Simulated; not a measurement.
Run report: Mn$_{3}$Si, single-point calculation

- system: Mn$_{3}$Si (Fm-3m, 4 atoms in the cell)
- method: DFT r2SCAN, scalar-relativistic, plane waves, PAW, spin-polarised

The structure derives from an entry of the Crystallography Open Database. It belongs to a series of runs on one base structure; here: volume × 0.97. Figures and captions count atoms from 1; the log counts them from 0 in places.

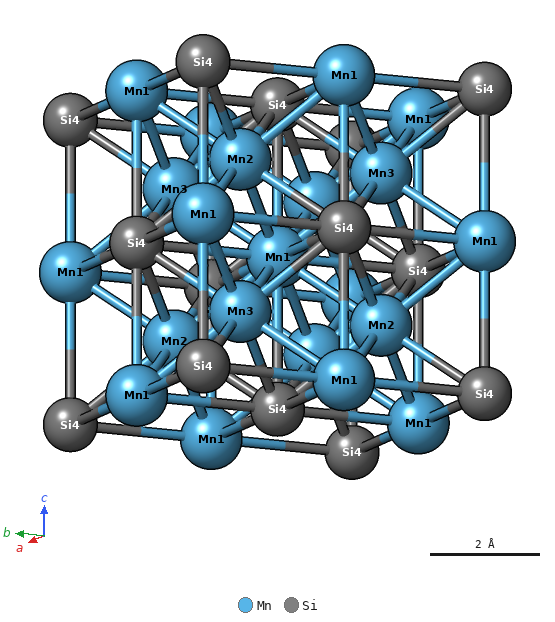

Fig. 1: The structure (ball-and-stick view of the cell 4 times as large as that of the calculation, set on its symmetry axes, seen at an oblique angle; atoms are numbered from 1 in the order of the input). An atom can appear more than once, as a periodic image. Near neighbours in the periodic cell (some may lie outside the picture): Mn has 8 Mn at 2.48 Å and 6 Si at 2.87 Å; Mn has 4 Mn at 2.48 Å and 4 Si at 2.48 Å; Si has 14 Mn at 2.48 to 2.87 Å.

Key numbers:

| quantity | value |
| --- | --- |
| outcome | converged |
| space group (tolerance 0.01 Å) | Fm-3m (225) |
| electrons treated | 49 |
| free energy | −12351.4040 eV |
| Fermi energy | 17.391 eV |
| gap on the k-point mesh | none (metallic) |
| net moment of the cell | 7.01 μB |
| integrated absolute moment | 7.58 μB |
| pressure | 5.11 GPa |
| largest force (length of the vector) | under 0.001 eV/Å |
| hardware | 1 thread of Intel Xeon @ 2.50GHz (Skylake/Cascade Lake), 189 GiB of memory available, shared host |
| wall time | 2.4 min |
| peak memory | 0.67 GiB |

Remarks:

The electronic state found may not be the lowest one. Warnings of the run: the state was not tested for a lower one. The cell is under a pressure of 5.1 GPa at this level, so it is not at its equilibrium volume.

Input:
```yaml
crystal:
  lattice:
    - [0.0, 2.8682690598, 2.8682690598]
    - [2.8682690598, 0.0, 2.8682690598]
    - [2.8682690598, 2.8682690598, 0.0]
  atoms:
    - { symbol: Mn, position: [0.5, 0.5, 0.5], spin: 1.01 }
    - { symbol: Mn, position: [0.25, 0.25, 0.25], spin: 3.38 }
    - { symbol: Mn, position: [0.75, 0.75, 0.75], spin: 3.38 }
    - { symbol: Si, position: [0.0, 0.0, 0.0] }
basis:
  ecutwfc: 500
kpoints:
  mp_grid: { grid: [12, 12, 12] }
hamiltonian:
  xc: r2scan
scf:
  occupations: { method: gaussian, width: 0.1 }
output:
  forces: true
  stress: true
  eigenvalues: true
  populations: true
magnetization:
  spin_polarized: true
```

Launched with:
```bash
dft run input.yaml --threads 1 --pin off --max-ram 2560MiB --backend cpu --events-out ev --progress --plain --runs-dir out
```

Log:
```
Engine: dft, x86_64-unknown-linux-gnu
Pseudopotentials: kind: paw
Pseudopotential: Mn, paw, valence charge 15, recommended cutoff 500 eV (meta_gga), Mn.paw
Pseudopotential: Si, paw, valence charge 4, recommended cutoff 500 eV (meta_gga), Si.paw
Functional definition: r2SCAN
  parameter k0 = 0.174
  parameter k1 = 0.065
  parameter a1 = 4.9479
  exchange = r2scan_x(k0 = k0, k1 = k1, a1 = a1)
  correlation = r2scan_c
Crystal: 4 atoms, lattice volume = 47.194 Å³
Basis set: ecut = 500 eV, 1243 PW (Γ), exchange–correlation on 120×120×120 points (64 copies of the dense FFT grid, shifted against one another)
Bands: 35, of which v1, the nominal top of the filled ones, is band 25 counted from 1 (24 counted from 0)
Symmetry: 48 space group operations
Space group: Fm-3m (ITA 225), of the structure as read, at distance tolerance 3.6e-5 Å
Magnetic group: BNS 225.116 (UNI 1618), of the structure as read, at distance tolerance 3.6e-5 Å
k-points: 72 of 1728
Non-local potential: Mn, projectors of the file, l = 0: 3, l = 1: 2, l = 2: 3, l = 3: 1
Non-local potential: Si, projectors of the file, l = 0: 2, l = 1: 2, l = 2: 2
PAW form: soft (Blöchl's): semilocal exchange-correlation on the pseudo side does not see the compensation charge
PAW frozen core: Mn, regenerated for the run's functional (the file was generated under x = pbe(κ = 0.804, μ = 0.2195149727645171), c = pbe(β = 0.06672455060314922))
PAW frozen core: Si, regenerated for the run's functional (the file was generated under x = pbe(κ = 0.804, μ = 0.2195149727645171), c = pbe(β = 0.06672455060314922))
PAW one-centre angular grid: Mn, 590 points (default); XC on 160 Gauss nodes
PAW one-centre angular grid: Si, 302 points (default); XC on 160 Gauss nodes
Initial density: superposition of atomic densities (chi_scale 0.1, normalization cell)
Starting moments: Σ|m| = 7.77 μB on 3 of 4 sites
Initial wavefunctions: pseudopotential atomic-orbital guess
Functional: x = r2scan, c = r2scan; τ floored in thin density (d = 2e-4 eV/Å³)
SCF iter   1: F=—  HF=-12349.082588 eV  |F-HF|=—  |Δ(HF+E_count)|=         —  Δρ=4.66e-2 (↑4.56e-2 ↓4.66e-2)  dr2=2.35e0  dr2_τ=2.43e-2  dr2_m=2.19e-1  M=6.904 μB ∫|m|=7.156 μB  β_m=1.00  ethr=3.10e-3  ⟨swp⟩=5.3  Hψ=17962  notcnv=0
Mixer restart at iter 1: flushing history
preconditioner: auto → Kerker (q_TF=auto, 2.745 Å⁻¹)  [metal: Δε(μ)=0.001 eV  Ē_g=7.580 eV  σ=0.100 eV  W_gap=0.01  n_scr=14 (ndim 8)  ℏωp=27.0 eV  f_vac=0.000  D(μ)=4.18/eV (n_scr^D=58)]
spin=Collinear: Kerker preconditioning applied to the charge; magnetization (m = ρ↑ − ρ↓) channel mixes plain (no charge-response kernel on spin).
SCF iter   2: F=—  HF=-12349.022455 eV  |F-HF|=—  |Δ(HF+E_count)|=   6.01e-2  Δρ=2.34e-2 (↑1.50e-2 ↓2.34e-2)  dr2=3.69e-1  dr2_τ=7.57e-3  dr2_m=8.32e-2  M=6.968 μB ∫|m|=7.457 μB  β_m=1.00  ethr=3.10e-3  ⟨swp⟩=2.3  Hψ=10809  notcnv=0  defer=364  κ⁻¹=1.0e0(r=1)
SCF iter   3: F=—  HF=-12349.907855 eV  |F-HF|=—  |Δ(HF+E_count)|=   8.85e-1  Δρ=1.11e-2 (↑1.11e-2 ↓1.09e-2)  dr2=2.61e-1  dr2_τ=8.84e-4  dr2_m=2.89e-3  M=6.989 μB ∫|m|=7.569 μB  β_m=1.00  ethr=7.53e-4  ⟨swp⟩=2.8  Hψ=9179  notcnv=0  defer=364  κ⁻¹=6.8e-2(r=2)
SCF iter   4: F=—  HF=-12350.411662 eV  |F-HF|=—  |Δ(HF+E_count)|=         —  Δρ=2.29e-2 (↑2.29e-2 ↓1.61e-2)  dr2=2.19e-1  dr2_τ=2.58e-3  dr2_m=1.13e-1  M=6.816 μB ∫|m|=7.516 μB  β_m=1.00  ethr=5.32e-4  ⟨swp⟩=2.0  Hψ=6639  notcnv=0  defer=375
Mixer restart at iter 4: flushing history
SCF iter   5: F=—  HF=-12351.421681 eV  |F-HF|=—  |Δ(HF+E_count)|=         —  Δρ=4.09e-2 (↑4.09e-2 ↓1.88e-2)  dr2=1.39e0  dr2_τ=3.44e-3  dr2_m=5.98e-2  M=7.043 μB ∫|m|=7.716 μB  β_m=1.00  ethr=1.02e-4  ⟨swp⟩=2.6  Hψ=10213  notcnv=0  defer=370
Mixer restart at iter 5: flushing history
SCF iter   6: F=—  HF=-12351.346881 eV  |F-HF|=—  |Δ(HF+E_count)|=   7.48e-2  Δρ=1.69e-2 (↑1.39e-2 ↓1.69e-2)  dr2=4.26e-1  dr2_τ=5.64e-3  dr2_m=1.63e-2  M=7.014 μB ∫|m|=7.637 μB  β_m=1.00  ethr=1.02e-4  ⟨swp⟩=3.0  Hψ=11326  notcnv=0  defer=373  κ⁻¹=1.0e0(r=1)
SCF iter   7: F=—  HF=-12351.402007 eV  |F-HF|=—  |Δ(HF+E_count)|=   5.51e-2  Δρ=5.63e-3 (↑5.63e-3 ↓5.40e-3)  dr2=8.62e-2  dr2_τ=1.56e-4  dr2_m=2.43e-3  M=6.991 μB ∫|m|=7.570 μB  β_m=1.00  ethr=1.02e-4  ⟨swp⟩=2.4  Hψ=9989  notcnv=0  defer=381  κ⁻¹=1.2e-1(r=2)
SCF iter   8: F=—  HF=-12351.398827 eV  |F-HF|=—  |Δ(HF+E_count)|=   3.18e-3  Δρ=3.50e-3 (↑3.22e-3 ↓3.50e-3)  dr2=2.74e-2  dr2_τ=2.01e-4  dr2_m=4.00e-4  M=6.991 μB ∫|m|=7.546 μB  β_m=1.00  ethr=1.02e-4  ⟨swp⟩=2.2  Hψ=8172  notcnv=0  defer=385  κ⁻¹=4.0e-3(r=3)
SCF iter   9: F=—  HF=-12351.391152 eV  |F-HF|=—  |Δ(HF+E_count)|=   7.67e-3  Δρ=1.75e-3 (↑1.75e-3 ↓1.49e-3)  dr2=2.99e-3  dr2_τ=2.86e-5  dr2_m=5.68e-5  M=7.008 μB ∫|m|=7.540 μB  β_m=1.00  ethr=5.59e-5  ⟨swp⟩=2.0  Hψ=9140  notcnv=0  defer=386  κ⁻¹=4.5e-4(r=4)
SCF iter  10: F=—  HF=-12351.399423 eV  |F-HF|=—  |Δ(HF+E_count)|=   8.27e-3  Δρ=1.25e-3 (↑1.25e-3 ↓8.37e-4)  dr2=1.61e-3  dr2_τ=8.12e-6  dr2_m=3.60e-5  M=7.008 μB ∫|m|=7.543 μB  β_m=1.00  ethr=6.10e-6  ⟨swp⟩=2.3  Hψ=8918  notcnv=0  defer=381  κ⁻¹=7.9e-5(r=5)
SCF iter  11: F=—  HF=-12351.403909 eV  |F-HF|=—  |Δ(HF+E_count)|=   4.49e-3  Δρ=3.76e-4 (↑2.75e-4 ↓3.76e-4)  dr2=1.10e-4  dr2_τ=1.09e-6  dr2_m=2.13e-5  M=7.005 μB ∫|m|=7.546 μB  β_m=1.00  ethr=3.29e-6  ⟨swp⟩=2.0  Hψ=7916  notcnv=0  defer=381  κ⁻¹=9.3e-6(r=6)
SCF iter  12: F=—  HF=-12351.403804 eV  |F-HF|=—  |Δ(HF+E_count)|=   1.05e-4  Δρ=2.15e-4 (↑2.15e-4 ↓1.38e-4)  dr2=3.59e-5  dr2_τ=3.79e-7  dr2_m=1.90e-6  M=7.006 μB ∫|m|=7.546 μB  β_m=1.00  ethr=2.24e-7  ⟨swp⟩=2.0  Hψ=8409  notcnv=0  defer=381  κ⁻¹=5.8e-6(r=7)
SCF iter  13: F=—  HF=-12351.403726 eV  |F-HF|=—  |Δ(HF+E_count)|=   7.82e-5  Δρ=3.21e-4 (↑3.21e-4 ↓1.99e-4)  dr2=8.68e-5  dr2_τ=4.35e-7  dr2_m=2.85e-6  M=7.007 μB ∫|m|=7.547 μB  β_m=1.00  ethr=7.32e-8  ⟨swp⟩=2.1  Hψ=7687  notcnv=0  defer=381  κ⁻¹=4.2e-6(r=8)
SCF iter  14: F=—  HF=-12351.403942 eV  |F-HF|=—  |Δ(HF+E_count)|=   2.16e-4  Δρ=5.47e-5 (↑5.47e-5 ↓5.42e-5)  dr2=2.88e-6  dr2_τ=6.06e-8  dr2_m=3.15e-8  M=7.007 μB ∫|m|=7.546 μB  β_m=1.00  ethr=7.32e-8  ⟨swp⟩=2.0  Hψ=8229  notcnv=0  defer=381  κ⁻¹=1.8e-6(r=8)
SCF iter  15: F=—  HF=-12351.403957 eV  |F-HF|=—  |Δ(HF+E_count)|=   1.50e-5  Δρ=4.33e-5 (↑4.33e-5 ↓2.39e-5)  dr2=1.33e-6  dr2_τ=1.41e-8  dr2_m=1.31e-7  M=7.008 μB ∫|m|=7.547 μB  β_m=1.00  ethr=5.88e-9  ⟨swp⟩=2.0  Hψ=8611  notcnv=0  defer=381  κ⁻¹=1.2e-6(r=8)
SCF iter  16: F=—  HF=-12351.403958 eV  |F-HF|=—  |Δ(HF+E_count)|=   1.23e-6  Δρ=2.69e-5 (↑2.69e-5 ↓1.52e-5)  dr2=4.40e-7  dr2_τ=4.66e-9  dr2_m=8.19e-8  M=7.008 μB ∫|m|=7.547 μB  β_m=1.00  ethr=2.71e-9  ⟨swp⟩=2.0  Hψ=6561  notcnv=0  defer=381  κ⁻¹=1.3e-6(r=8)
SCF iter  17: F=—  HF=-12351.403959 eV  |F-HF|=—  |Δ(HF+E_count)|=   4.94e-7  Δρ=7.61e-6 (↑6.46e-6 ↓7.61e-6)  dr2=4.38e-8  dr2_τ=6.57e-10  dr2_m=3.84e-9  M=7.008 μB ∫|m|=7.547 μB  β_m=1.00  ethr=8.97e-10  ⟨swp⟩=2.0  Hψ=8437  notcnv=0  defer=381  κ⁻¹=1.9e-6(r=8)
SCF iter  18: F=—  HF=-12351.403959 eV  |F-HF|=—  |Δ(HF+E_count)|=   1.19e-7  Δρ=6.33e-6 (↑6.33e-6 ↓4.61e-6)  dr2=3.27e-8  dr2_τ=2.34e-10  dr2_m=7.37e-10  M=7.008 μB ∫|m|=7.547 μB  β_m=1.00  ethr=8.94e-11  ⟨swp⟩=2.0  Hψ=7978  notcnv=0  defer=381  κ⁻¹=1.4e-6(r=8)
SCF iter  19: F=—  HF=-12351.403959 eV  |F-HF|=—  |Δ(HF+E_count)|=   2.18e-7  Δρ=1.92e-6 (↑1.57e-6 ↓1.92e-6)  dr2=2.25e-9  dr2_τ=2.80e-11  dr2_m=2.42e-10  M=7.008 μB ∫|m|=7.547 μB  β_m=1.00  ethr=6.66e-11  ⟨swp⟩=2.0  Hψ=8441  notcnv=0  defer=381  κ⁻¹=1.7e-6(r=8)
SCF iter  20: F=-12351.403959 eV  HF=-12351.403959 eV  |F-HF|=3.53e-10  |Δ(HF+E_count)|=   1.15e-8  Δρ=4.20e-6 (↑4.20e-6 ↓9.74e-7)  dr2=9.92e-9  dr2_τ=7.69e-11  dr2_m=1.63e-9  M=7.008 μB ∫|m|=7.547 μB  ethr=4.58e-12  ⟨swp⟩=6.9  Hψ=18845  notcnv=0
SCF 1 converged in 20 iterations: F = -12351.403959 eV  dr2 = 9.92e-9
  greatest PAW one-centre occupation: 1.003 electrons in one spin orbital (limit 2), on the Mn atom at site 2 (counted from 0), in its partial waves of l = 1
```

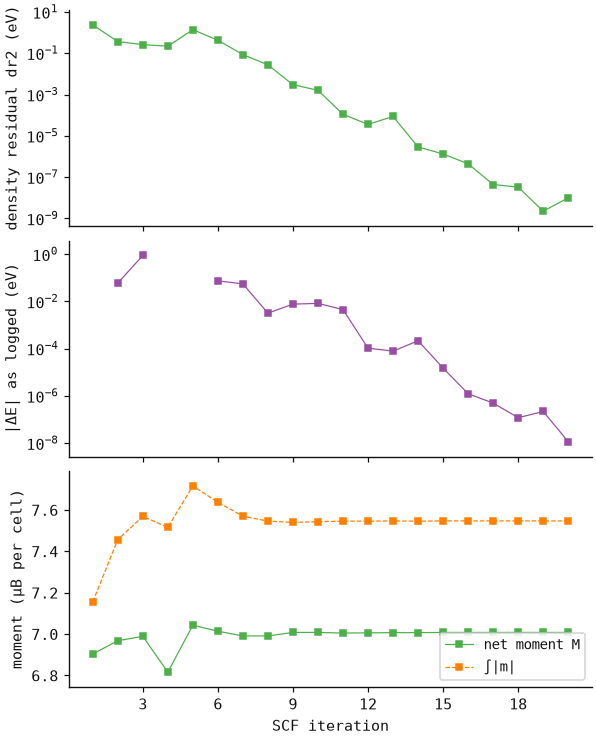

Fig. 2: Convergence of the self-consistent field: density residual dr2, size of the energy change and magnetic moment against the SCF iteration. The residual falls unevenly and jumps up by a factor of two or more 3 times on the way down. The net moment goes from 6.9 to 7.0 μB per cell.

```
this state was not tested for a lower state beside it, because the mixer in use, unlike msr1, does not test its closes by its own steps (another_mixer; see scf.mixing.algorithm and scf.lower_state_search)
SCF converged after 20 iterations
Magnetization: 7.0080 μB (28.0040 up, 20.9960 down)
Absolute magnetization: 7.5776 μB (∫|ρ↑−ρ↓|, with the PAW one-centre terms)
Spin contamination: 0.4852 ħ² per cell (⟨S²⟩ above its minimum at these occupations)
Per-site moments (μB) at R_I (Å): [(1.0518817348778866, 1.024647471653729), (2.9758399415173207, 1.024647471653729), (2.9758399415173202, 1.0246474716537288), (-0.0863195588391919, 1.0246474716537288)]
Free energy (F): -12351.403959 eV
Harris-Foulkes:  -12351.403959 eV  (|F-HF|=3.53e-10)
Internal energy: -12351.392639 eV  (E = F + TS)
E sigma→0 (E₀):  -12351.398299 eV
Entropy (-TS):   -0.011320 eV (-2.830 meV/atom)
Fermi energy:    17.390803 eV
--- Per-component energies (eV) ---
  E_band       = -615.258365
  E_kinetic    = 966.058790
  E_local      = -5782.254196  (includes V_loc(G=0)·N_el)
  E_nonlocal   = 757.674231
  E_hartree    = 2450.185147
  E_xc         = -385.083758
  E_vxc        = -541.326328  (∫ρ·V_xc dr)
  E_paw        = -4453.778526  (= ΣΔE_a)
  E_vpaw       = -951.431677  (= ΣTr[D̂ρ^β])
  E_aug_tail   = -0.000009  (compensation charges beyond the density's cutoff)
  E_vtau       = 35.650436  (kinetic-family band-sum trace: ∫τ·v_τ [+ j·A + Jᵃ·Aᵃ] dr)
  E_ewald      = -5903.268756
  E_core_change = -0.925562  (= ΣΔE_core)
  E_smearing   = -0.011320  (= −TS)
  E_closure    = 0.000000  (closes the sum)
  Σ components = -12351.403959   (vs F -12351.403959, Δ=0.00e0)
--- Forces (eV/Å), atoms counted from 1 ---
  atom   1  Mn     0.00000000    -0.00000000    -0.00000000
  atom   2  Mn     0.00000000     0.00000000     0.00000000
  atom   3  Mn     0.00000000     0.00000000     0.00000000
  atom   4  Si    -0.00000000     0.00000000    -0.00000000
  max |Σ_I F_I| component: 2.31e-18 eV/Å
--- Stress (GPa, compression-positive) ---
        5.113344       0.000000      -0.000000
        0.000000       5.113344       0.000000
        0.000000       0.000000       5.113344
  P = ⅓ Tr σ = 5.1133 GPa (51.133 kbar)
--- Band table (eV; the first three rows and the last of 144) ---
  k-point 0 ↑: bands = ["-66.7991", "-66.7716", "-65.0670", "-34.3197", "-34.3197", "-34.3197", "-34.2549", "-34.2549", "-34.2549", "-32.5934", "-32.5934", "-32.5934", "5.4276", "12.2249", "12.2249", "12.2249", "12.3840", "12.3840", "14.9575", "14.9575", "14.9575", "16.2268", "16.2268", "16.2439", "16.2439", "16.2439", "16.5314", "16.5314", "20.9186", "21.0101", "21.0101", "21.0101", "23.2802", "23.2802", "23.2802"]
  k-point 1 ↑: bands = ["-66.7985", "-66.7720", "-65.0672", "-34.3202", "-34.3189", "-34.3189", "-34.2561", "-34.2561", "-34.2545", "-32.5937", "-32.5930", "-32.5930", "5.5234", "12.1298", "12.1298", "12.1478", "12.5526", "12.5526", "14.9218", "14.9218", "14.9798", "15.9119", "15.9119", "16.0024", "16.5012", "16.5012", "16.5429", "16.5429", "20.3932", "21.0065", "21.0065", "21.6308", "22.9219", "23.2581", "23.2581"]
  k-point 2 ↑: bands = ["-66.7969", "-66.7732", "-65.0676", "-34.3205", "-34.3164", "-34.3164", "-34.2597", "-34.2597", "-34.2545", "-32.5945", "-32.5920", "-32.5920", "5.8039", "11.9281", "12.0565", "12.0565", "12.8359", "12.8359", "14.8172", "14.8172", "14.9677", "15.4652", "15.5813", "15.5813", "16.4695", "16.4695", "16.7827", "16.7827", "19.9594", "20.9961", "20.9961", "21.4676", "23.0976", "23.0976", "23.2215"]
  k-point 71 ↓: bands = ["-63.4290", "-62.5142", "-62.5142", "-31.0541", "-31.0255", "-31.0255", "-30.1007", "-30.0431", "-30.0060", "-30.0060", "-29.9695", "-29.9693", "8.2596", "11.7771", "11.7771", "12.7742", "15.1377", "15.7914", "15.7914", "16.0697", "17.4833", "17.4833", "17.4918", "18.8092", "19.1610", "19.1610", "19.6164", "19.7004", "20.3774", "20.7073", "20.7073", "24.6644", "25.8537", "26.2009", "26.2009"]
--- Löwdin populations: 4 sites ---
  site symbol       q [e]    m [muB]
     0     Mn     14.7630     1.0047
     1     Mn     14.4797     3.1722
     2     Mn     14.4797     3.1722
     3     Si      4.6615    -0.2149
  spilling = 0.012573 (of n_electrons = 49.000000)
```

File populations.tsv:
```
# site	symbol	l	j	q_up	q_dn
# orbitals = lowdin
# n_electrons = 49.000000
# spilling = 0.012573
0	Mn	0_3S	-	0.998806	0.998800
0	Mn	0_4S	-	0.314716	0.406472
0	Mn	1_3P	-	2.997516	2.994886
0	Mn	2_3D	-	3.572805	2.479002
1	Mn	0_3S	-	0.998558	0.998735
1	Mn	0_4S	-	0.312398	0.270712
1	Mn	1_3P	-	2.996885	2.997271
1	Mn	2_3D	-	4.518142	1.387019
2	Mn	0_3S	-	0.998558	0.998735
2	Mn	0_4S	-	0.312398	0.270712
2	Mn	1_3P	-	2.996885	2.997271
2	Mn	2_3D	-	4.518142	1.387019
3	Si	0_3S	-	0.663979	0.664552
3	Si	1_3P	-	1.559320	1.773628
```

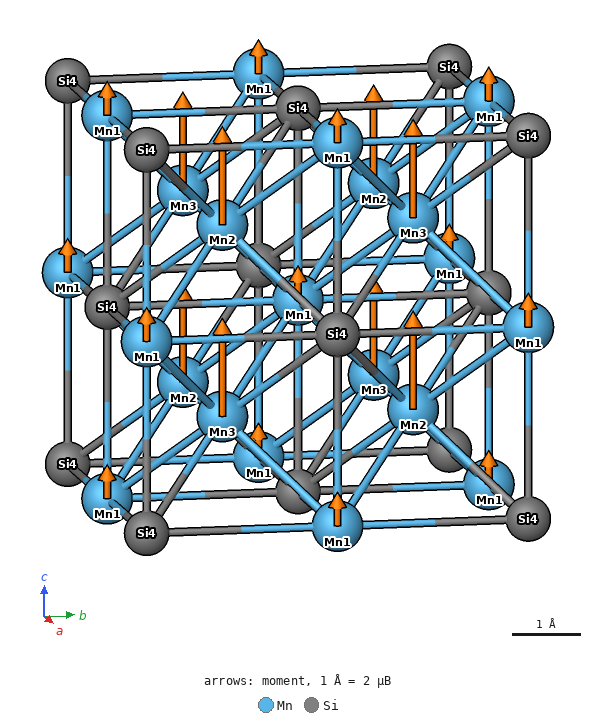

Fig. 3: Magnetic moments of the sites as orange arrows (ball-and-stick view of the cell 4 times as large as that of the calculation, set on its symmetry axes, seen slightly off an axis; atoms are numbered from 1 in the order of the input); small moments hardly show. The run is collinear, so the axis drawn is arbitrary. Site moments: Mn2, Mn3 (2.98 μB); Mn1 (1.05 μB); Si4 (−0.09 μB). They are counted near the atoms and needn't add up to the moment of the cell.

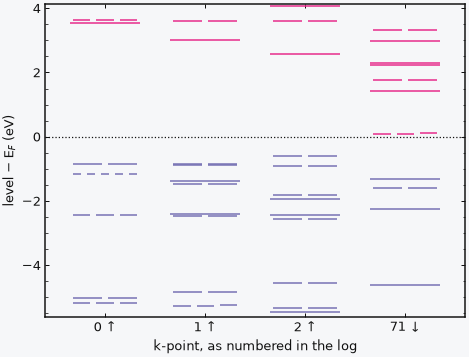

Fig. 4: Kohn–Sham levels near the Fermi level (dotted) at the few k-points that the log prints; levels within 0.02 eV of each other stand side by side. The system is metallic on the full mesh.
